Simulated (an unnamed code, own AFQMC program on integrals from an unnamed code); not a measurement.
**RuO2 (singlet): AFQMC on the coupled-cluster ladder, def2-SVP**

Aim: compute RuO2 (singlet) with auxiliary-field quantum Monte Carlo on the same integrals as coupled cluster, and set the energies side by side.

Method: def2-SVP, frozen cores; program: unnamed code, Gaussian basis, and an in-house AFQMC program on its integrals; all values are calculated.

To be run: CCSD(T) on RHF; CCSDT(Q) on RHF; PBE (unrestricted); CCSD(T) on RHF; CCSD(T) on RHF; PBE (unrestricted); r2SCAN (unrestricted); PBE0 (unrestricted); B3LYP (unrestricted); wB97M-V (unrestricted); r2SCAN (unrestricted); B2PLYP (unrestricted); PBE0 (unrestricted); B3LYP (unrestricted); wB97M-V (unrestricted); B2PLYP (unrestricted); Phaseless AFQMC, single-determinant trial on RHF; UHF; CCSD(T) on UHF; CCSDT(Q) on UHF.

3 further runs of the same task are left out: 3 that didn't finish.

## 1. The geometry

The geometry is a PBE0/def2-TZVP stationary point (not a proven minimum). No spin-orbit coupling is included. Elements past krypton take def2 core potentials.

3 atoms, charge 0, spin multiplicity 1.

Atoms are counted from 1 here; the program's logs count them from 0.

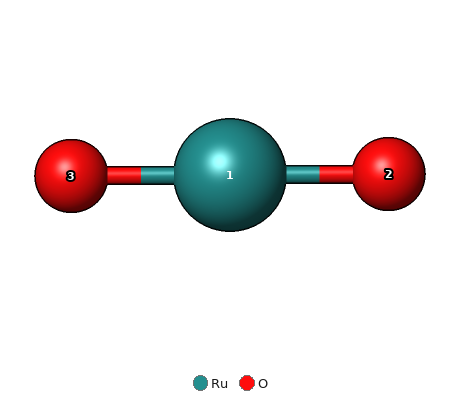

The geometry (ruthenium teal, oxygen red); atoms are numbered from 1 in the order of the file.

## 2. CCSD(T) on RHF

The input, in.yaml:

```yaml
crystal:
  periodic: [false, false, false]
  atoms:
    - {symbol: Ru, position_ang: [0.000000, 0.000000, 0.000000]}
    - {symbol: O, position_ang: [0.000000, 0.000000, -1.669700]}
    - {symbol: O, position_ang: [0.000000, 0.000000, 1.669700]}
basis:
  gaussian: {orbitals: def2-SVP}
magnetization: {spin_polarized: false}
correlation: {method: ccsd_t, electrons: outside_noble_gas, hamiltonian_folder: ham}
```

The run is started by

```console
dft run in.yaml --threads 1 --pin off --events-out ev --progress --plain --max-ram 16896MiB --backend cuda --devices 0, --max-vram 18GiB
```

Output, shortened:

```text
Functional definition: HF
  name "HF"
  cite "Fock, Z. Phys. 61, 126 (1930) doi:10.1007/BF01340294"
  parent pbe
[...]
592 factors; integrals over basis functions are off by at most 1.5e-3 eV
[...]
mean field -6626.99502921 eV, -243.5375753848 hartree, gradient 2.8e-6 eV, S^2 0.000000; 6 other end points of the search recorded, 0 dependent functions left out; unrestricted orbitals would lower it
determinant -6626.99502921 eV, -243.5375753848 hartree, with singles and doubles -6644.17033822 eV, -244.1687563491 hartree
determinant -6621.01403458 eV, -243.3177778864 hartree, with singles and doubles -6636.83095124 eV, -243.8990388525 hartree
6 core orbitals not correlated: weight in the atoms' cores, before any rotation towards them, 0.990 or more for the frozen orbitals, at most 0.006 for the correlated occupied ones
reference -6626.99502921 eV, -243.5375753848 hartree; 10, 10 occupied and 43, 43 virtual orbitals, 592 factors
second order -19.19175410 eV of doubles, -0.00000000 eV of singles
cycle   1  -17.19174546 eV  change   -1.6e-2 eV  update   3.2e-3
[...]
cycle   8  -17.18612494 eV  change   -5.9e-6 eV  update   1.1e-5
perturbative correction -1.49133154 eV, -0.0548054231 hartree
Total energy: -6645.67248569 eV, -244.2239592504 hartree
```

Wall time 3.8 s (1 × NVIDIA H100 80GB HBM3 with 1 thread of AMD EPYC 7R13 (Zen 3), shared host); peak host memory 0.83 GiB.

From the report: correlation -18.6775 eV; T1 0.038; largest double amplitude 0.09.

This run also writes the integrals to the folder ham.

## 3. CCSDT(Q) on RHF

Edit in.yaml of step 2 so:

```diff
@@ -9,2 +9,2 @@
 magnetization: {spin_polarized: false}
-correlation: {method: ccsd_t, electrons: outside_noble_gas, hamiltonian_folder: ham}
+correlation: {method: ccsdt_q, electrons: outside_noble_gas}
```

Launched as before.

Output, shortened:

```text
Functional definition: HF
  name "HF"
  cite "Fock, Z. Phys. 61, 126 (1930) doi:10.1007/BF01340294"
  parent pbe
[...]
1039 factors; integrals over basis functions are off by at most 2.7e-7 eV
[...]
mean field -6626.99531492 eV, -243.5375858844 hartree, gradient 2.8e-6 eV, S^2 0.000000; 6 other end points of the search recorded, 0 dependent functions left out; unrestricted orbitals would lower it
determinant -6626.99531492 eV, -243.5375858844 hartree, with singles and doubles -6644.17061937 eV, -244.1687666812 hartree
determinant -6621.01424992 eV, -243.3177858001 hartree, with singles and doubles -6636.83120025 eV, -243.8990480033 hartree
6 core orbitals not correlated: weight in the atoms' cores, before any rotation towards them, 0.990 or more for the frozen orbitals, at most 0.006 for the correlated occupied ones
reference -6626.99531492 eV, -243.5375858844 hartree; 10, 10 occupied and 43, 43 virtual orbitals, 1039 factors
second order -19.19177601 eV of doubles, -0.00000000 eV of singles
cycle   1  -14.65507472 eV  change     4.5e0 eV  update   4.1e-1
[...]
cycle  23  -18.54969878 eV  change   -2.4e-6 eV  update   9.5e-7
perturbative correction -0.25111328 eV, -0.0092282427 hartree
Total energy: -6645.79612697 eV, -244.2285029837 hartree
```

It took 7.5 s on 1 × NVIDIA H100 80GB HBM3 with 1 thread of AMD EPYC 7R13 (Zen 3), shared host; peak host memory 0.84 GiB.

From the report: correlation -18.8008 eV; T1 0.039; largest double amplitude 0.12.

## 4. PBE (unrestricted)

Edit in.yaml of step 3 so:

```diff
@@ -8,3 +8,4 @@
   gaussian: {orbitals: def2-SVP}
-magnetization: {spin_polarized: false}
-correlation: {method: ccsdt_q, electrons: outside_noble_gas}
+magnetization: {spin_polarized: true, initial_magnetization: 0}
+hamiltonian: {xc: {name: PBE}}
+output: {orbitals: {seedname: orbitals}}
```

The run is started by

```console
dft run in.yaml --threads 1 --pin off --events-out ev --progress --plain --max-ram 5632MiB --backend cpu
```

Output, shortened:

```text
Functional definition: PBE
  name "PBE"
  cite "Perdew, Burke & Ernzerhof, Phys. Rev. Lett. 77, 3865 (1996) doi:10.1103/PhysRevLett.77.3865"
  parent pbe
[...]
585 factors; their error is unknown
[...]
mean field -6668.47463018 eV, -245.0619226047 hartree, gradient 2.2e-6 eV, S^2 0.162655; 11 other end points of the search recorded, 0 dependent functions left out
reference -6668.47467680 eV, -245.0619243179 hartree; 16, 16 occupied and 43, 43 virtual orbitals, 585 factors
Total energy: -6668.47467680 eV, -245.0619243179 hartree
```

It took 13 s on 1 thread of AMD EPYC 7R13 (Zen 3), shared host; peak memory 0.68 GiB.

From the report: ⟨S²⟩ of the determinant 0.163 (pure singlet: 0.00).

## 5. CCSD(T) on RHF

The input, in.yaml:

```yaml
crystal:
  periodic: [false, false, false]
  atoms:
    - {symbol: Ru, position_ang: [0.000000, 0.000000, 0.000000]}
    - {symbol: O, position_ang: [0.000000, 0.000000, -1.669700]}
    - {symbol: O, position_ang: [0.000000, 0.000000, 1.669700]}
basis:
  gaussian: {orbitals: def2-TZVPP}
magnetization: {spin_polarized: false}
correlation: {method: ccsd_t, electrons: outside_noble_gas}
```

The run is started by

```console
dft run in.yaml --threads 1 --pin off --events-out ev --progress --plain --max-ram 16896MiB --backend cuda --devices 0, --max-vram 18GiB
```

Output, shortened:

```text
Functional definition: HF
  name "HF"
  cite "Fock, Z. Phys. 61, 126 (1930) doi:10.1007/BF01340294"
  parent pbe
[...]
818 factors; integrals over basis functions are off by at most 9.4e-4 eV
[...]
mean field -6633.39726054 eV, -243.7728530468 hartree, gradient 2.1e-6 eV, S^2 0.000000; 3 other end points of the search recorded, 0 dependent functions left out; unrestricted orbitals would lower it
[...]
determinant -6633.39726054 eV, -243.7728530468 hartree, with singles and doubles -6654.81322617 eV, -244.5598752675 hartree
determinant -6629.10852792 eV, -243.6152450300 hartree, with singles and doubles -6650.88592323 eV, -244.4155495464 hartree
6 core orbitals not correlated: weight in the atoms' cores, before any rotation towards them, 0.990 or more for the frozen orbitals, at most 0.007 for the correlated occupied ones
reference -6633.39726054 eV, -243.7728530468 hartree; 10, 10 occupied and 102, 102 virtual orbitals, 818 factors
second order -23.67630790 eV of doubles, -0.00000000 eV of singles
cycle   1  -21.26873306 eV  change    -1.5e0 eV  update   3.2e-2
[...]
cycle  11  -21.33916353 eV  change   -5.7e-6 eV  update   2.5e-6
perturbative correction -1.86218978 eV, -0.0684342122 hartree
Total energy: -6656.59861385 eV, -244.6254870545 hartree
```

Run time: 4.3 s. Hardware: 1 × NVIDIA H100 80GB HBM3 with 1 thread of AMD EPYC 7R13 (Zen 3), shared host; peak host memory 0.85 GiB.

From the report: correlation -23.2014 eV; T1 0.038; largest double amplitude 0.08.

## 6. CCSD(T) on RHF

Edit in.yaml of step 5 so:

```diff
@@ -7,3 +7,3 @@
 basis:
-  gaussian: {orbitals: def2-TZVPP}
+  gaussian: {orbitals: "def2-QZVPP.json"}
 magnetization: {spin_polarized: false}
```

The command is unchanged.

Output, shortened:

```text
Functional definition: HF
  name "HF"
  cite "Fock, Z. Phys. 61, 126 (1930) doi:10.1007/BF01340294"
  parent pbe
[...]
1339 factors; integrals over basis functions are off by at most 1.0e-3 eV
[...]
mean field -6633.72502945 eV, -243.7848983318 hartree, gradient 1.1e-6 eV, S^2 0.000000; 2 other end points of the search recorded, 0 dependent functions left out; unrestricted orbitals would lower it
6 core orbitals not correlated: weight in the atoms' cores, before any rotation towards them, 0.990 or more for the frozen orbitals, at most 0.007 for the correlated occupied ones
reference -6633.72502945 eV, -243.7848983318 hartree; 10, 10 occupied and 186, 186 virtual orbitals, 1339 factors
second order -25.12557986 eV of doubles, -0.00000000 eV of singles
cycle   1  -19.96837456 eV  change     5.2e0 eV  update   3.7e-1
[...]
cycle  12  -22.59701427 eV  change   -7.5e-6 eV  update   1.1e-5
perturbative correction -2.00048561 eV, -0.0735164901 hartree
Total energy: -6658.32252933 eV, -244.6888397797 hartree
```

Run time: 5 s. Hardware: 1 × NVIDIA H100 80GB HBM3 with 1 thread of AMD EPYC 7R13 (Zen 3), shared host; peak host memory 0.84 GiB.

From the report: correlation -24.5975 eV; T1 0.037; largest double amplitude 0.07.

## 7. PBE (unrestricted)

The input, in.yaml:

```yaml
crystal:
  periodic: [false, false, false]
  atoms:
    - {symbol: Ru, position_ang: [0.000000, 0.000000, 0.000000]}
    - {symbol: O, position_ang: [0.000000, 0.000000, -1.669700]}
    - {symbol: O, position_ang: [0.000000, 0.000000, 1.669700]}
basis:
  gaussian: {orbitals: def2-TZVP}
magnetization: {spin_polarized: true, initial_magnetization: 0}
hamiltonian: {xc: {name: PBE}}
output: {orbitals: {seedname: orbitals}}
```

The run is started by

```console
dft run in.yaml --threads 1 --pin off --events-out ev --progress --plain --max-ram 5632MiB --backend cpu
```

Output:

```text
Functional definition: PBE
  name "PBE"
  cite "Perdew, Burke & Ernzerhof, Phys. Rev. Lett. 77, 3865 (1996) doi:10.1103/PhysRevLett.77.3865"
  parent pbe
  parameter kappa = 0.804
  parameter beta = 0.06672455060314922
  exchange = pbe_x(kappa = kappa, mu = beta*pi^2/3)
  correlation = pbe_c(beta = beta)
656 factors; their error is unknown
mean field evaluation 1: about -6663.8499 eV, gradient 5.7e1 eV
mean field evaluation 2: about -6501.2079 eV, gradient 1.9e2 eV
mean field evaluation 4: about -6672.2429 eV, gradient 2.3e1 eV
mean field evaluation 8: about -6674.1414 eV, gradient 1.6e-1 eV
mean field evaluation 16: about -6674.1417 eV, gradient 2.7e-4 eV
mean field evaluation 32: about -6674.1492 eV, gradient 1.4e-5 eV
mean field evaluation 64: about -6672.3104 eV, gradient 1.5e1 eV
mean field evaluation 96: about -6673.4228 eV, gradient 3.9e0 eV
mean field -6674.14920553 eV, -245.2704594024 hartree, gradient 1.3e-5 eV, S^2 0.162090; 12 other end points of the search recorded, 0 dependent functions left out
reference -6674.14926033 eV, -245.2704614164 hartree; 16, 16 occupied and 86, 86 virtual orbitals, 656 factors
Total energy: -6674.14926033 eV, -245.2704614164 hartree
```

It took 12 s on 1 thread of AMD EPYC 7R13 (Zen 3), shared host; peak memory 0.68 GiB.

From the report: ⟨S²⟩ of the determinant 0.162 (pure singlet: 0.00).

## 8. r2SCAN (unrestricted)

Edit in.yaml of step 7 so:

```diff
@@ -7,5 +7,4 @@
 basis:
-  gaussian: {orbitals: def2-TZVP}
+  gaussian: {orbitals: def2-SVP}
 magnetization: {spin_polarized: true, initial_magnetization: 0}
-hamiltonian: {xc: {name: PBE}}
-output: {orbitals: {seedname: orbitals}}
+hamiltonian: {xc: {name: r2SCAN}}
```

The command is unchanged.

Output, shortened:

```text
Functional definition: r2SCAN
  name "r2SCAN"
  cite "Furness, Kaplan, Ning, Perdew & Sun, J. Phys. Chem. Lett. 11, 8208 (2020) doi:10.1021/acs.jpclett.0c02405"
  cite "Furness, Kaplan, Ning, Perdew & Sun, J. Phys. Chem. Lett. 11, 9248 (2020) doi:10.1021/acs.jpclett.0c03077"
  parent r2scan
[...]
585 factors; their error is unknown
[...]
mean field -6670.30395527 eV, -245.1291490619 hartree, gradient 9.1e-6 eV, S^2 0.442131; 12 other end points of the search recorded, 0 dependent functions left out
reference -6670.30398326 eV, -245.1291500906 hartree; 16, 16 occupied and 43, 43 virtual orbitals, 585 factors
Total energy: -6670.30398326 eV, -245.1291500906 hartree
```

It took 23 s on 1 thread of AMD EPYC 7R13 (Zen 3), shared host; peak memory 0.68 GiB.

From the report: ⟨S²⟩ of the determinant 0.442 (pure singlet: 0.00).

## 9. PBE0 (unrestricted)

Edit in.yaml of step 8 so:

```diff
@@ -9,2 +9,3 @@
 magnetization: {spin_polarized: true, initial_magnetization: 0}
-hamiltonian: {xc: {name: r2SCAN}}
+hamiltonian: {xc: {name: PBE0}}
+output: {orbitals: {seedname: orbitals}}
```

Same command.

Output, shortened:

```text
Functional definition: PBE0
  name "PBE0"
  cite "Adamo & Barone, J. Chem. Phys. 110, 6158 (1999) doi:10.1063/1.478522"
  cite "Perdew, Burke & Ernzerhof, Phys. Rev. Lett. 77, 3865 (1996) doi:10.1103/PhysRevLett.77.3865"
  parent pbe
[...]
592 factors; integrals over basis functions are off by at most 1.5e-3 eV
[...]
mean field -6665.98902845 eV, -244.9705784258 hartree, gradient 3.1e-6 eV, S^2 0.071980; 6 other end points of the search recorded, 0 dependent functions left out
reference -6665.98906432 eV, -244.9705797441 hartree; 16, 16 occupied and 43, 43 virtual orbitals, 592 factors
Total energy: -6665.98906432 eV, -244.9705797441 hartree
```

Wall time 6.5 s (1 thread of AMD EPYC 7R13 (Zen 3), shared host); peak memory 0.68 GiB.

From the report: ⟨S²⟩ of the determinant 0.072 (pure singlet: 0.00).

## 10. B3LYP (unrestricted)

Edit in.yaml of step 9 so:

```diff
@@ -9,3 +9,2 @@
 magnetization: {spin_polarized: true, initial_magnetization: 0}
-hamiltonian: {xc: {name: PBE0}}
-output: {orbitals: {seedname: orbitals}}
+hamiltonian: {xc: {name: B3LYP}}
```

Same command.

Output, shortened:

```text
Functional definition: B3LYP
  name "B3LYP"
  cite "Stephens, Devlin, Chabalowski & Frisch, J. Phys. Chem. 98, 11623 (1994) doi:10.1021/j100096a001"
  cite "Becke, Phys. Rev. A 38, 3098 (1988) doi:10.1103/PhysRevA.38.3098"
  cite "Lee, Yang & Parr, Phys. Rev. B 37, 785 (1988) doi:10.1103/PhysRevB.37.785"
  cite "Vosko, Wilk & Nusair, Can. J. Phys. 58, 1200 (1980) doi:10.1139/p80-159"
[...]
592 factors; integrals over basis functions are off by at most 1.5e-3 eV
[...]
mean field -6671.78811141 eV, -245.1836907940 hartree, gradient 2.1e-6 eV, S^2 0.000000; 1 other end points of the search recorded, 0 dependent functions left out
reference -6671.78833009 eV, -245.1836988303 hartree; 16, 16 occupied and 43, 43 virtual orbitals, 592 factors
Total energy: -6671.78833009 eV, -245.1836988303 hartree
```

It took 3.3 s on 1 thread of AMD EPYC 7R13 (Zen 3), shared host; peak memory 0.68 GiB.

From the report: ⟨S²⟩ of the determinant 0.000 (pure singlet: 0.00).

## 11. wB97M-V (unrestricted)

Edit in.yaml of step 10 so:

```diff
@@ -9,2 +9,3 @@
 magnetization: {spin_polarized: true, initial_magnetization: 0}
-hamiltonian: {xc: {name: B3LYP}}
+hamiltonian: {xc: {name: wB97M-V}}
+output: {orbitals: {seedname: orbitals}}
```

Same command.

Output, shortened:

```text
Functional definition: wB97M-V
  name "wB97M-V"
  cite "Mardirossian & Head-Gordon, J. Chem. Phys. 144, 214110 (2016) doi:10.1063/1.4952647"
  cite "Becke, J. Chem. Phys. 107, 8554 (1997) doi:10.1063/1.475007"
  cite "Vydrov & Van Voorhis, J. Chem. Phys. 133, 244103 (2010) doi:10.1063/1.3521275"
  # Of w^i u^j: cxij and so on, Table III.
[...]
  gx(w, u) = 1 - cx + cx01*u + cx10*w
  gss(w, u) = css00 + css04*u^4 + css10*w + css20*w^2 + css43*w^4*u^3
  gos(w, u) = cos00 + cos10*w + (cos20 + cos21*u)*w^2 + (cos60 + cos61*u)*w^6
[...]
      + integral(e_c_pw_mod_opposite_spin*gos(b97_w_opposite, b97_u_opposite)) + vv10(b, c)
592 factors; integrals over basis functions are off by at most 1.5e-3 eV
124 factors; integrals over basis functions are off by at most 2.0e-5 eV
[...]
mean field -6666.94994555 eV, -245.0058914778 hartree, gradient 4.6e-6 eV, S^2 0.000000; 2 other end points of the search recorded, 0 dependent functions left out
reference -6666.94999908 eV, -245.0058934451 hartree; 16, 16 occupied and 43, 43 virtual orbitals, 592 factors
Total energy: -6666.94999908 eV, -245.0058934451 hartree
```

Run time: 11 s. Hardware: 1 thread of AMD EPYC 7R13 (Zen 3), shared host; peak memory 0.68 GiB.

From the report: ⟨S²⟩ of the determinant 0.000 (pure singlet: 0.00).

## 12. r2SCAN (unrestricted)

Edit in.yaml of step 11 so:

```diff
@@ -7,5 +7,4 @@
 basis:
-  gaussian: {orbitals: def2-SVP}
+  gaussian: {orbitals: def2-TZVP}
 magnetization: {spin_polarized: true, initial_magnetization: 0}
-hamiltonian: {xc: {name: wB97M-V}}
-output: {orbitals: {seedname: orbitals}}
+hamiltonian: {xc: {name: r2SCAN}}
```

The command is unchanged.

Output, shortened:

```text
Functional definition: r2SCAN
  name "r2SCAN"
  cite "Furness, Kaplan, Ning, Perdew & Sun, J. Phys. Chem. Lett. 11, 8208 (2020) doi:10.1021/acs.jpclett.0c02405"
  cite "Furness, Kaplan, Ning, Perdew & Sun, J. Phys. Chem. Lett. 11, 9248 (2020) doi:10.1021/acs.jpclett.0c03077"
  parent r2scan
[...]
656 factors; their error is unknown
[...]
mean field -6676.08697246 eV, -245.3416710236 hartree, gradient 1.6e-5 eV, S^2 0.453416; 9 other end points of the search recorded, 0 dependent functions left out
reference -6676.08699568 eV, -245.3416718769 hartree; 16, 16 occupied and 86, 86 virtual orbitals, 656 factors
Total energy: -6676.08699568 eV, -245.3416718769 hartree
```

It took 35 s on 1 thread of AMD EPYC 7R13 (Zen 3), shared host; peak memory 0.68 GiB.

From the report: ⟨S²⟩ of the determinant 0.453 (pure singlet: 0.00).

## 13. B2PLYP (unrestricted)

Edit in.yaml of step 12 so:

```diff
@@ -7,4 +7,5 @@
 basis:
-  gaussian: {orbitals: def2-TZVP}
+  gaussian: {orbitals: def2-SVP}
 magnetization: {spin_polarized: true, initial_magnetization: 0}
-hamiltonian: {xc: {name: r2SCAN}}
+hamiltonian: {xc: {name: B2PLYP}}
+correlation: {electrons: outside_noble_gas}
```

The command is unchanged.

Output, shortened:

```text
Functional definition: B2PLYP
  name "B2PLYP"
  cite "Grimme, J. Chem. Phys. 124, 034108 (2006) doi:10.1063/1.2148954"
  cite "Becke, Phys. Rev. A 38, 3098 (1988) doi:10.1103/PhysRevA.38.3098"
  cite "Lee, Yang & Parr, Phys. Rev. B 37, 785 (1988) doi:10.1103/PhysRevB.37.785"
[...]
592 factors; integrals over basis functions are off by at most 1.5e-3 eV
[...]
mean field -6655.43071148 eV, -244.5825674338 hartree, gradient 4.0e-8 eV, S^2 0.016093; 8 other end points of the search recorded, 0 dependent functions left out
6 core orbitals not correlated: weight in the atoms' cores, before any rotation towards them, 0.992 or more for the frozen orbitals, at most 0.005 for the correlated occupied ones
reference -6655.43084915 eV, -244.5825724930 hartree; 10, 10 occupied and 43, 43 virtual orbitals, 592 factors
second order -26.14453568 eV of doubles, -0.00000000 eV of singles
Total energy: -6662.48987378 eV, -244.8419868636 hartree
```

Wall time 16 s (1 thread of AMD EPYC 7R13 (Zen 3), shared host); peak memory 0.68 GiB.

From the report: ⟨S²⟩ of the determinant 0.016 (pure singlet: 0.00).

## 14. PBE0 (unrestricted)

Edit in.yaml of step 13 so:

```diff
@@ -7,5 +7,5 @@
 basis:
-  gaussian: {orbitals: def2-SVP}
+  gaussian: {orbitals: def2-TZVP}
 magnetization: {spin_polarized: true, initial_magnetization: 0}
-hamiltonian: {xc: {name: B2PLYP}}
-correlation: {electrons: outside_noble_gas}
+hamiltonian: {xc: {name: PBE0}}
+output: {orbitals: {seedname: orbitals}}
```

Same command.

Output:

```text
Functional definition: PBE0
  name "PBE0"
  cite "Adamo & Barone, J. Chem. Phys. 110, 6158 (1999) doi:10.1063/1.478522"
  cite "Perdew, Burke & Ernzerhof, Phys. Rev. Lett. 77, 3865 (1996) doi:10.1103/PhysRevLett.77.3865"
  parent pbe
  parameter a = 0.25
  parameter kappa = 0.804
  parameter beta = 0.06672455060314922
  exchange = (1 - a)*pbe_x(kappa = kappa, mu = beta*pi^2/3) + a*exact_x
  correlation = pbe_c(beta = beta)
680 factors; their error is unknown
mean field evaluation 1: about -6664.5780 eV, gradient 4.7e1 eV
mean field evaluation 2: about -6576.0900 eV, gradient 1.5e2 eV
mean field evaluation 4: about -6671.5132 eV, gradient 7.5e0 eV
mean field evaluation 8: about -6671.7387 eV, gradient 6.6e-2 eV
mean field evaluation 16: about -6671.7321 eV, gradient 1.1e0 eV
mean field evaluation 32: about -6671.7397 eV, gradient 2.3e-5 eV
mean field -6671.73973817 eV, -245.1819131100 hartree, gradient 4.3e-6 eV, S^2 0.062627; 4 other end points of the search recorded, 0 dependent functions left out
reference -6671.73977869 eV, -245.1819145993 hartree; 16, 16 occupied and 86, 86 virtual orbitals, 680 factors
Total energy: -6671.73977869 eV, -245.1819145993 hartree
```

Wall time 11 s (1 thread of AMD EPYC 7R13 (Zen 3), shared host); peak memory 0.68 GiB.

From the report: ⟨S²⟩ of the determinant 0.063 (pure singlet: 0.00).

## 15. B3LYP (unrestricted)

Edit in.yaml of step 14 so:

```diff
@@ -9,3 +9,2 @@
 magnetization: {spin_polarized: true, initial_magnetization: 0}
-hamiltonian: {xc: {name: PBE0}}
-output: {orbitals: {seedname: orbitals}}
+hamiltonian: {xc: {name: B3LYP}}
```

Launched as before.

Output, shortened:

```text
Functional definition: B3LYP
  name "B3LYP"
  cite "Stephens, Devlin, Chabalowski & Frisch, J. Phys. Chem. 98, 11623 (1994) doi:10.1021/j100096a001"
  cite "Becke, Phys. Rev. A 38, 3098 (1988) doi:10.1103/PhysRevA.38.3098"
  cite "Lee, Yang & Parr, Phys. Rev. B 37, 785 (1988) doi:10.1103/PhysRevB.37.785"
  cite "Vosko, Wilk & Nusair, Can. J. Phys. 58, 1200 (1980) doi:10.1139/p80-159"
[...]
680 factors; their error is unknown
[...]
mean field -6677.54367156 eV, -245.3952037283 hartree, gradient 7.0e-6 eV, S^2 0.000000; 1 other end points of the search recorded, 0 dependent functions left out
reference -6677.54390677 eV, -245.3952123720 hartree; 16, 16 occupied and 86, 86 virtual orbitals, 680 factors
Total energy: -6677.54390677 eV, -245.3952123720 hartree
```

It took 7.5 s on 1 thread of AMD EPYC 7R13 (Zen 3), shared host; peak memory 0.68 GiB.

From the report: ⟨S²⟩ of the determinant 0.000 (pure singlet: 0.00).

(Continued in part 2 of 2.)
